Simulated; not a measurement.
# ScAl3 (Pm-3m): cost and accuracy of phonon frequencies, part 2 of 3

Wanted: the same phonon run on ScAl3 (Pm-3m) at several levels of theory.

DFT PBEsol, scalar-relativistic, plane waves, PAW; PAW set soft_1 (the session's first sound run).

So far. Step 3 (Tight relaxation): The forces vanish by symmetry and the pressure is 0.000 GPa, within the tolerances set. The cell now holds 16.87 Å³/atom.

## (4) Phonons at this level, cutoff 420 eV, level PBEsol, PAW; PAW set soft 1

Phonons at the base level, against which the other rungs are read.

File input.yaml:

```yaml
crystal:
  lattice:
    - [4.0714763105, 0.0, 0.0]
    - [0.0, 4.0714763105, 0.0]
    - [0.0, 0.0, 4.0714763105]
  atoms:
    - { symbol: Sc, position: [0.0, 0.0, 0.0] }
    - { symbol: Al, position: [0.5, 0.0, 0.5] }
    - { symbol: Al, position: [0.0, 0.5, 0.5] }
    - { symbol: Al, position: [0.5, 0.5, 0.0] }
kpoints:
  mp_grid: { grid: [12, 12, 12] }
hamiltonian:
  xc: pbesol
  pseudopotentials: { kind: paw, paw: { folder: soft_1 }, xc_functional: pbe }
scf:
  occupations: { method: methfessel_paxton, width: 0.2 }
output:
  eigenvalues: true
phonons:
  method: dfpt
```

The run is started by

```
$ dft run input.yaml --threads 4 --pin off --max-ram 16384MiB --backend cpu --events-out ev --progress --plain --runs-dir out
```

Numbers of over 12 decimals in the logs are rounded to 6 here.

What it wrote:

```text
zone centre: on kpoints.mp_grid the ground state, and the responses unless they are solved on pairs of k-points, stand on 343 of the mesh's 1728 k-points, reduced under 8 symmetry operations, with k and −k counted as one. Each operation leaves every solved displacement unchanged or reverses it
[...]
Crystal: 4 atoms, lattice volume = 67.493 Å³
Basis set: ecut = 420 eV, 1357 PW (Γ), exchange–correlation on 60×60×60 points (8 copies of the dense FFT grid, shifted against one another)
Bands: 14, of which v1, the nominal top of the filled ones, is band 10 counted from 1 (9 counted from 0)
Symmetry: 48 space group operations
k-points: 343 of 1728 (irreducible under 8 space group operations)
[...]
SCF iter   1: F=—  HF=-3687.266955 eV  |F-HF|=—  |Δ(HF+E_count)|=         —  Δρ=2.63e-2  dr2=9.22e-1  ethr=3.10e-3  ⟨swp⟩=5.2  Hψ=25166  notcnv=0
[...]
SCF iter   9: F=-3686.909184 eV  HF=-3686.909184 eV  |F-HF|=4.55e-13  |Δ(HF+E_count)|=  5.00e-12  S|Δr|=    0.00e0  Δρ=2.44e-8  dr2=4.87e-13  ethr=1.00e-12  ⟨swp⟩=4.4  Hψ=17098  notcnv=0
SCF 1 converged in 9 iterations: F = -3686.909184 eV  dr2 = 4.87e-13
[...]
DFPT response loops at Γ: preconditioner auto → Kerker (q_TF=auto, 2.228 Å⁻¹) (partly filled bands, converged f_vac=0.000); β = 1.00, the filter's whole step (`scf.mixing.beta` (0.50) is not read by the response loops under this deck's `scf.mixing.preconditioner`; to damp them name `kerker` or `kerker_dos`, under which they read `scf.mixing.beta`, and type it under 1.00, their step now; both keys bind the ground state too); Broyden in place of MSR1
SCF converged after 9 iterations
[...]
Free energy (F): -3686.909184 eV
[...]
Internal energy: -3686.909221 eV  (E = F + TS)
E sigma→0 (E₀):  -3686.909193 eV
Entropy (-TS):   0.000037 eV (0.009 meV/atom)
Fermi energy:    9.263690 eV
[...]
--- Band table (eV; the first three rows and the last of 343) ---
  k-point 0: bands = [... 6 lower, 6.6106, 7.4416, 7.4416, 7.4416, 10.4669, 10.5542, 10.5542, 10.5542]
  k-point 1: bands = [... 6 lower, 6.6609, 7.4488, 7.4488, 7.8480, 10.5157, 10.5157, 10.5750, 10.7470]
  k-point 2: bands = [... 6 lower, 6.8087, 7.4671, 7.4671, 8.3731, 10.4262, 10.4262, 10.6332, 11.3994]
  k-point 342: bands = [... 6 lower, 4.4412, 4.7363, 6.2930, 6.2930, 6.2930, 10.1944, 11.8861, 11.8861]
--- Phonons (Γ-DFPT): 3 representative perturbations + reference, on 343 of 1728 k-points (Σ response iterations 9) ---
  k mesh reduced under 8 symmetry operations, with k and −k counted as one. Each operation leaves every solved displacement unchanged or reverses it
  ASR residual: 7.901e-6 → 0.000e0 eV/Å²; symmetrization residual: 3.146e-6 eV/Å²
  ASR residual per site (eV/Å²): 3.08e-6 7.90e-6 7.90e-6 7.90e-6
  Γ frequencies (cm⁻¹): 0.00 0.00 0.00 243.56 243.56 243.56 259.41 259.41 259.41 338.02 338.02 338.02
  non-analytic LO–TO correction: not included (Born effective charges unavailable; polar crystals: no LO–TO splitting at Γ)
```

Wall time 35 s (4 threads of Arm Neoverse V1, shared host); peak memory 1.3 GiB; 2.2 min of CPU time.

This step gave:

```yaml
sum_rule_residual_before_enforcement: 7.90e-6 eV/Å²
point_group: m-3m
highest_optical_mode_at_the_zone_centre_no_lo_to_term: 338.0 cm⁻¹
lowest_optical_zone_centre_mode: 243.6 cm⁻¹
```

Patterns of degenerate modes are one choice out of their space. Modes at Γ, with each element's share of the kinetic energy:

| mode | frequency (cm⁻¹) | symmetry | Sc % | Al % |
| --- | --- | --- | --- | --- |
| 1 | 0.0 | acoustic | 36 | 64 |
| 2 | 0.0 | acoustic | 36 | 64 |
| 3 | 0.0 | acoustic | 36 | 64 |
| 4 | 243.6 | T1u | 25 | 75 |
| 5 | 243.6 | T1u | 25 | 75 |
| 6 | 243.6 | T1u | 25 | 75 |
| 7 | 259.4 | T2u | 0 | 100 |
| 8 | 259.4 | T2u | 0 | 100 |
| 9 | 259.4 | T2u | 0 | 100 |
| 10 | 338.0 | T1u | 39 | 61 |
| 11 | 338.0 | T1u | 39 | 61 |
| 12 | 338.0 | T1u | 39 | 61 |

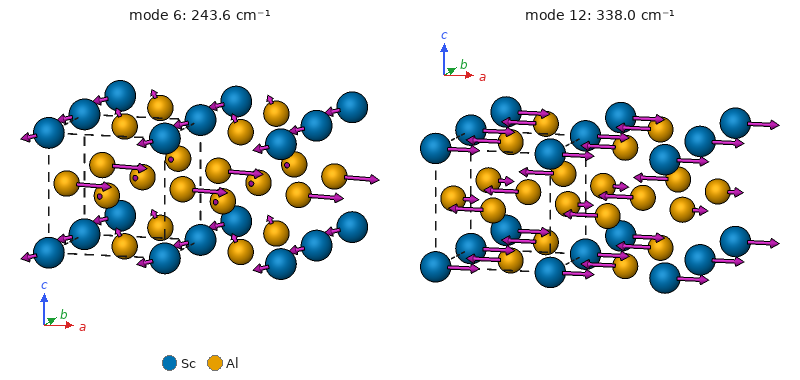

Displacement patterns of modes 6 and 12 at Γ; arrows are exaggerated. 2×2×1 cells are drawn. Some periodic images of atoms are drawn too.

Acoustic zeros apart, the lowest mode solved is real, 244 cm⁻¹.

## (5) Relaxation at the next level, cutoff 420 eV, level LDA, PAW; PAW set soft 1

LDA is the simplest rung. It overbinds, so a smaller cell is to be expected. The cell is relaxed at this level first, starting from the base cell; the level goes from PBEsol, PAW; PAW set soft_1 to LDA, PAW; PAW set soft_1.

This step: DFT LDA, scalar-relativistic, plane waves, PAW; PAW set soft_1.

input.yaml, the sections that differ from step 4:

```yaml
hamiltonian:
  xc: lda
  pseudopotentials: { kind: paw, paw: { folder: soft_1 }, xc_functional: pbe }
output:
  forces: true
  stress: true
  eigenvalues: true
relax:
  adjacent_minimum: "off"
  f_tol: 0.001
  max_steps: 60
  cell: { stress_tol: 0.01 }
# crystal, kpoints, scf: as in step 4
# phonons: removed
```

What it wrote:

```text
[...]
Crystal: 4 atoms, lattice volume = 67.493 Å³
Basis set: ecut = 420 eV, 1357 PW (Γ)
Bands: 14, of which v1, the nominal top of the filled ones, is band 10 counted from 1 (9 counted from 0)
Symmetry: 48 space group operations
[...]
k-points: 84 of 1728
[...]
--- Relaxed structure (4 steps of the walk, 4 accepted, 1 SCFs on fresh bases) ---
[...]
cell:  # Å, volume = 65.5403 Å³
    - [4.031835, 0, 0]
    - [0, 4.031835, 0]
    - [0, 0, 4.031835]
  atoms:
    - { symbol: Sc, position: [0, 0, 0] }
    - { symbol: Al, position: [0.500000, 0, 0.500000] }
    - { symbol: Al, position: [0, 0.500000, 0.500000] }
    - { symbol: Al, position: [0.500000, 0.500000, 0] }
[key lines of the parts left out:]
SCF converged after 5 iterations
Free energy (F): -3629.641409 eV
Fermi energy:    9.422388 eV
P = ⅓ Tr σ = -0.0097 GPa (-0.097 kbar)
```

Wall time 7.5 s (4 threads); peak memory 0.4 GiB.

The steps of the relaxation:

| step | energy less that of the first step (eV) | largest force component (eV/Å) | pressure (GPa) | volume (Å³) |
| --- | --- | --- | --- | --- |
| 1 | 0.0000 | 0.0000 | -2.68 | 67.49 |
| 2 | -0.0096 | 0.0000 | 1.95 | 64.28 |
| 3 | -0.0170 | 0.0000 | -0.09 | 65.60 |
| 4 | -0.0170 | 0.0000 | 0.00 | 65.54 |
| 5* | -0.0168 | 0.0000 | -0.01 | 65.54 |

Relaxation steps marked * repeat the geometry before them on a plane-wave basis chosen anew for their cell, so energy and pressure can jump there.

Forces are held to the 48 operations that the run works with; a distortion that breaks them can't arise in this run.

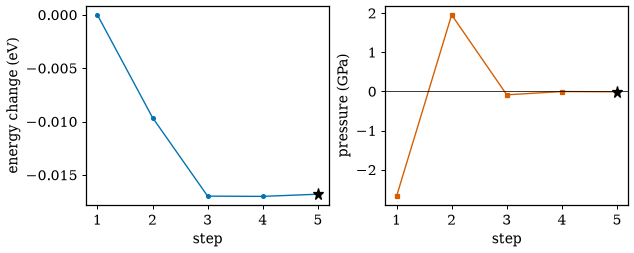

Energy and pressure along the relaxation. Stars mark steps on a basis chosen anew.

| conventional cell, symmetrised | before | after | change |
| --- | --- | --- | --- |
| a (Å) | 4.071 | 4.032 | -1.0 % |
| b (Å) | 4.071 | 4.032 | -1.0 % |
| c (Å) | 4.071 | 4.032 | -1.0 % |
| volume (Å³/atom) | 16.87 | 16.39 | -2.9 % |

Final coordinates:

```xyz
4
Lattice="4.0318 0.0000 0.0000 0.0000 4.0318 0.0000 0.0000 0.0000 4.0318" Properties=species:S:1:pos:R:3 pbc="T T T"
Sc    0.0000    0.0000    0.0000
Al    2.0159    0.0000    2.0159
Al    0.0000    2.0159    2.0159
Al    2.0159    2.0159    0.0000
```

This step gave:

- pressure: -0.009725 GPa
- volume per atom: 16.39 Å³

The volume is 16.39 Å³/atom, -2.9 % against the base level.

## (6) Phonons at this level, cutoff 420 eV, level LDA, PAW; PAW set soft 1

Phonons at this level's own cell.

input.yaml, the sections that differ from step 5:

```yaml
crystal:
  lattice:
    - [4.0318351672, 0.0, 0.0]
    - [0.0, 4.0318351672, 0.0]
    - [0.0, 0.0, 4.0318351672]
  atoms:
    - { symbol: Sc, position: [0.0, 0.0, 0.0] }
    - { symbol: Al, position: [0.5, 0.0, 0.5] }
    - { symbol: Al, position: [0.0, 0.5, 0.5] }
    - { symbol: Al, position: [0.5, 0.5, 0.0] }
output:
  eigenvalues: true
phonons:
  method: dfpt
# kpoints, hamiltonian, scf: as in step 5
# relax: removed
```

What it wrote:

```text
[...]
Crystal: 4 atoms, lattice volume = 65.540 Å³
Basis set: ecut = 420 eV, 1309 PW (Γ), exchange–correlation on 54×54×54 points (8 copies of the dense FFT grid, shifted against one another)
Bands: 14, of which v1, the nominal top of the filled ones, is band 10 counted from 1 (9 counted from 0)
Symmetry: 48 space group operations
k-points: 343 of 1728 (irreducible under 8 space group operations)
[...]
k-point 1: bands = [... 6 lower, 6.7818, 7.6288, 7.6288, 8.0111, 10.6739, 10.6739, 10.7294, 10.9819]
  k-point 2: bands = [... 6 lower, 6.9309, 7.6382, 7.6382, 8.5315, 10.5968, 10.5968, 10.7892, 11.6400]
  k-point 342: bands = [... 6 lower, 4.5419, 4.8467, 6.4869, 6.4869, 6.4869, 10.4654, 12.0642, 12.0642]
[...]
ASR residual: 3.407e-5 → 0.000e0 eV/Å²; symmetrization residual: 3.004e-6 eV/Å²
  ASR residual per site (eV/Å²): 3.41e-5 1.94e-5 1.94e-5 1.94e-5
[...]
[key lines of the parts left out:]
SCF converged after 9 iterations
Free energy (F): -3629.641408 eV
Fermi energy:    9.422388 eV
```

The job ended after 35 s (4 threads; peak memory 1.3 GiB; 2.2 min of CPU time).

The highest optical mode at the zone centre (no LO-TO term) is 342.8 cm⁻¹, +4.7 cm⁻¹ against the base run, at a volume -2.9 % from the base. Acoustic zeros apart, the lowest mode solved is real, 248 cm⁻¹.

## (7) Relaxation at the next level, cutoff 420 eV, level PBE, PAW; PAW set soft 1

PBE is the common GGA; it tends to give cells a little large. The cell is relaxed at this level first, starting from the base cell; the level goes from PBEsol, PAW; PAW set soft_1 to PBE, PAW; PAW set soft_1.

This step: DFT PBE, scalar-relativistic, plane waves, PAW; PAW set soft_1.

File input.yaml:

```yaml
crystal:
  lattice:
    - [4.0714763105, 0.0, 0.0]
    - [0.0, 4.0714763105, 0.0]
    - [0.0, 0.0, 4.0714763105]
  atoms:
    - { symbol: Sc, position: [0.0, 0.0, 0.0] }
    - { symbol: Al, position: [0.5, 0.0, 0.5] }
    - { symbol: Al, position: [0.0, 0.5, 0.5] }
    - { symbol: Al, position: [0.5, 0.5, 0.0] }
kpoints:
  mp_grid: { grid: [12, 12, 12] }
hamiltonian:
  xc: pbe
  pseudopotentials: { kind: paw, paw: { folder: soft_1 } }
scf:
  occupations: { method: methfessel_paxton, width: 0.2 }
output:
  forces: true
  stress: true
  eigenvalues: true
  write_density: true
  write_potential: true
  elf: true
  volumetric_format: npy
relax:
  adjacent_minimum: "off"
  f_tol: 0.001
  max_steps: 60
  cell: { stress_tol: 0.01 }
```

What it wrote:

```text
[...]
Crystal: 4 atoms, lattice volume = 67.493 Å³
Basis set: ecut = 420 eV, 1357 PW (Γ), exchange–correlation on 60×60×60 points (8 copies of the dense FFT grid, shifted against one another)
Bands: 14, of which v1, the nominal top of the filled ones, is band 10 counted from 1 (9 counted from 0)
Symmetry: 48 space group operations
[...]
k-points: 84 of 1728
[...]
k-point 83: bands = [... 6 lower, 4.2792, 4.6336, 6.1116, 6.1116, 6.1116, 9.9794, 11.6399, 11.6399]
--- Relaxed structure (4 steps of the walk, 4 accepted, 1 SCFs on fresh bases) ---
[...]
cell:  # Å, volume = 69.1954 Å³
    - [4.105433, 0, 0]
    - [0, 4.105433, 0.0]
    - [0, 0.0, 4.105433]
  atoms:
    - { symbol: Sc, position: [0, 0, 0] }
    - { symbol: Al, position: [0.5, 0, 0.5] }
    - { symbol: Al, position: [0, 0.5, 0.5] }
    - { symbol: Al, position: [0.5, 0.5, 0] }
[key lines of the parts left out:]
SCF converged after 6 iterations
Free energy (F): -3750.136947 eV
Fermi energy:    9.075831 eV
P = ⅓ Tr σ = 0.0064 GPa (0.064 kbar)
```

Wall time 8 s (4 threads); peak memory 0.42 GiB; 30 s of CPU time.

The steps of the relaxation:

| step | energy less that of the first step (eV) | largest force component (eV/Å) | pressure (GPa) | volume (Å³) |
| --- | --- | --- | --- | --- |
| 1 | 0.0000 | 0.0000 | 2.28 | 67.49 |
| 2 | -0.0066 | 0.0000 | -1.35 | 70.31 |
| 3 | -0.0115 | 0.0000 | -0.05 | 69.24 |
| 4 | -0.0115 | 0.0000 | 0.00 | 69.20 |
| 5* | -0.0119 | 0.0000 | 0.01 | 69.20 |

Relaxation steps marked * repeat the geometry before them on a plane-wave basis chosen anew for their cell, so energy and pressure can jump there.

The run keeps the 48 symmetry operations that it works with, so distortions that break them were not tested.

| conventional cell, symmetrised | before | after | change |
| --- | --- | --- | --- |
| a (Å) | 4.071 | 4.105 | +0.8 % |
| b (Å) | 4.071 | 4.105 | +0.8 % |
| c (Å) | 4.071 | 4.105 | +0.8 % |
| volume (Å³/atom) | 16.87 | 17.30 | +2.5 % |

The volume is 17.30 Å³/atom, +2.5 % against the base level.

The cell grew by 2.5 % in volume.

## (8) Phonons at this level, cutoff 420 eV, level PBE, PAW; PAW set soft 1

Phonons at this level's own cell.

input.yaml, the sections that differ from step 7:

```yaml
crystal:
  lattice:
    - [4.1054332736, 0.0, 0.0]
    - [0.0, 4.1054332736, 0.0]
    - [0.0, 0.0, 4.1054332736]
  atoms:
    - { symbol: Sc, position: [0.0, 0.0, 0.0] }
    - { symbol: Al, position: [0.5, 0.0, 0.5] }
    - { symbol: Al, position: [0.0, 0.5, 0.5] }
    - { symbol: Al, position: [0.5, 0.5, 0.0] }
output:
  eigenvalues: true
phonons:
  method: dfpt
# kpoints, hamiltonian, scf: as in step 7
# relax: removed
```

What it wrote:

```text
[...]
Crystal: 4 atoms, lattice volume = 69.195 Å³
Basis set: ecut = 420 eV, 1357 PW (Γ), exchange–correlation on 60×60×60 points (8 copies of the dense FFT grid, shifted against one another)
Bands: 14, of which v1, the nominal top of the filled ones, is band 10 counted from 1 (9 counted from 0)
Symmetry: 48 space group operations
k-points: 343 of 1728 (irreducible under 8 space group operations)
[...]
k-point 1: bands = [... 6 lower, 6.5002, 7.2573, 7.2573, 7.6700, 10.3112, 10.3112, 10.3709, 10.5811]
  k-point 2: bands = [... 6 lower, 6.6487, 7.2812, 7.2812, 8.2045, 10.2175, 10.2175, 10.4267, 11.2133]
  k-point 342: bands = [... 6 lower, 4.2792, 4.6336, 6.1116, 6.1116, 6.1116, 9.9794, 11.6399, 11.6399]
[...]
ASR residual: 5.307e-5 → 0.000e0 eV/Å²; symmetrization residual: 2.076e-6 eV/Å²
  ASR residual per site (eV/Å²): 5.31e-5 2.04e-5 2.04e-5 2.04e-5
[...]
[key lines of the parts left out:]
SCF converged after 9 iterations
Free energy (F): -3750.136947 eV
Fermi energy:    9.075831 eV
```

Run time: 36 s. Hardware: 4 threads; peak memory 1.3 GiB; 2.3 min of CPU time.

Patterns of degenerate modes are one choice out of their space. Modes at Γ, with each element's share of the kinetic energy:

| mode | frequency (cm⁻¹) | symmetry | Sc % | Al % |
| --- | --- | --- | --- | --- |
| 1 | 0.0 | acoustic | 36 | 64 |
| 2 | 0.0 | acoustic | 36 | 64 |
| 3 | 0.0 | acoustic | 36 | 64 |
| 4 | 233.2 | T1u | 24 | 76 |
| 5 | 233.2 | T1u | 24 | 76 |
| 6 | 233.2 | T1u | 24 | 76 |
| 7 | 251.8 | T2u | 0 | 100 |
| 8 | 251.8 | T2u | 0 | 100 |
| 9 | 251.8 | T2u | 0 | 100 |
| 10 | 329.0 | T1u | 40 | 60 |
| 11 | 329.0 | T1u | 40 | 60 |
| 12 | 329.0 | T1u | 40 | 60 |

The highest optical mode at the zone centre (no LO-TO term) is 329.0 cm⁻¹, -9.0 cm⁻¹ against the base run, at a volume +2.5 % from the base. Acoustic zeros apart, the lowest mode solved is real, 233 cm⁻¹.

## (9) Relaxation at the next level, cutoff 420 eV, level PBE+D3(BJ), PAW; PAW set soft 1

PBE is the common GGA; it tends to give cells a little large. A dispersion correction is added, which pulls weakly bound parts together and so changes the cell and the soft modes. The cell is relaxed at this level first, starting from the base cell; the level goes from PBEsol, PAW; PAW set soft_1 to PBE+D3(BJ), PAW; PAW set soft_1. More than one thing changes, so a shift can't be laid on one alone.

This step: DFT PBE+D3(BJ), scalar-relativistic, plane waves, PAW; PAW set soft_1.

File input.yaml:

```yaml
crystal:
  lattice:
    - [4.0714763105, 0.0, 0.0]
    - [0.0, 4.0714763105, 0.0]
    - [0.0, 0.0, 4.0714763105]
  atoms:
    - { symbol: Sc, position: [0.0, 0.0, 0.0] }
    - { symbol: Al, position: [0.5, 0.0, 0.5] }
    - { symbol: Al, position: [0.0, 0.5, 0.5] }
    - { symbol: Al, position: [0.5, 0.5, 0.0] }
kpoints:
  mp_grid: { grid: [12, 12, 12] }
hamiltonian:
  xc: pbe
  dispersion: d3bj
  pseudopotentials: { kind: paw, paw: { folder: soft_1 } }
scf:
  occupations: { method: methfessel_paxton, width: 0.2 }
output:
  forces: true
  stress: true
  eigenvalues: true
  write_density: true
  write_potential: true
  elf: true
  volumetric_format: npy
relax:
  adjacent_minimum: "off"
  f_tol: 0.001
  max_steps: 60
  cell: { stress_tol: 0.01 }
```

What it wrote:

```text
[...]
Crystal: 4 atoms, lattice volume = 67.493 Å³
Basis set: ecut = 420 eV, 1357 PW (Γ), exchange–correlation on 60×60×60 points (8 copies of the dense FFT grid, shifted against one another)
Bands: 14, of which v1, the nominal top of the filled ones, is band 10 counted from 1 (9 counted from 0)
Symmetry: 48 space group operations
[...]
k-points: 84 of 1728
[...]
k-point 83: bands = [... 6 lower, 4.6678, 4.9374, 6.5261, 6.5261, 6.5261, 10.5365, 12.2080, 12.2080]
--- Relaxed structure (4 steps of the walk, 4 accepted, 1 SCFs on fresh bases) ---
[...]
cell:  # Å, volume = 66.3866 Å³
    - [4.049115, 0, 0.0]
    - [0, 4.049115, 0]
    - [0, 0, 4.049115]
  atoms:
    - { symbol: Sc, position: [0, 0, 0] }
    - { symbol: Al, position: [0.5, 0, 0.5] }
    - { symbol: Al, position: [0, 0.5, 0.5] }
    - { symbol: Al, position: [0.5, 0.5, 0] }
[key lines of the parts left out:]
SCF converged after 6 iterations
Free energy (F): -3751.665924 eV
Fermi energy:    9.528068 eV
P = ⅓ Tr σ = -0.0043 GPa (-0.043 kbar)
```

The job ended after 7.9 s (4 threads; peak memory 0.42 GiB; 29 s of CPU time).

Relaxation path:

| step | energy less that of the first step (eV) | largest force component (eV/Å) | pressure (GPa) | volume (Å³) |
| --- | --- | --- | --- | --- |
| 1 | 0.0000 | 0.0000 | -1.51 | 67.49 |
| 2 | -0.0033 | 0.0000 | 1.06 | 65.67 |
| 3 | -0.0055 | 0.0000 | -0.03 | 66.41 |
| 4 | -0.0055 | 0.0000 | 0.00 | 66.39 |
| 5* | -0.0053 | 0.0000 | 0.00 | 66.39 |

Relaxation steps marked * repeat the geometry before them on a plane-wave basis chosen anew for their cell, so energy and pressure can jump there.

Forces are held to the 48 operations that the run works with; a distortion that breaks them can't arise in this run.

| conventional cell, symmetrised | before | after | change |
| --- | --- | --- | --- |
| a (Å) | 4.071 | 4.049 | -0.5 % |
| b (Å) | 4.071 | 4.049 | -0.5 % |
| c (Å) | 4.071 | 4.049 | -0.5 % |
| volume (Å³/atom) | 16.87 | 16.60 | -1.6 % |

The relaxed structure:

```xyz
4
Lattice="4.0491 0.0000 0.0000 0.0000 4.0491 0.0000 0.0000 0.0000 4.0491" Properties=species:S:1:pos:R:3 pbc="T T T"
Sc    0.0000    0.0000    0.0000
Al    2.0246    0.0000    2.0246
Al    0.0000    2.0246    2.0246
Al    2.0246    2.0246    0.0000
```

The volume is 16.60 Å³/atom, -1.6 % against the base level.

[end of part 2 of 3]

[Logs are printed without paths, hosts, clocks, repeated set-up lines and the standing remarks that a program may print on its own settings, such as how far it seeks lower states.]

[Hosts, paths, dates, database ids (printed as entryN), source tags and the programs' standing remarks are cut or masked in the printed files.]
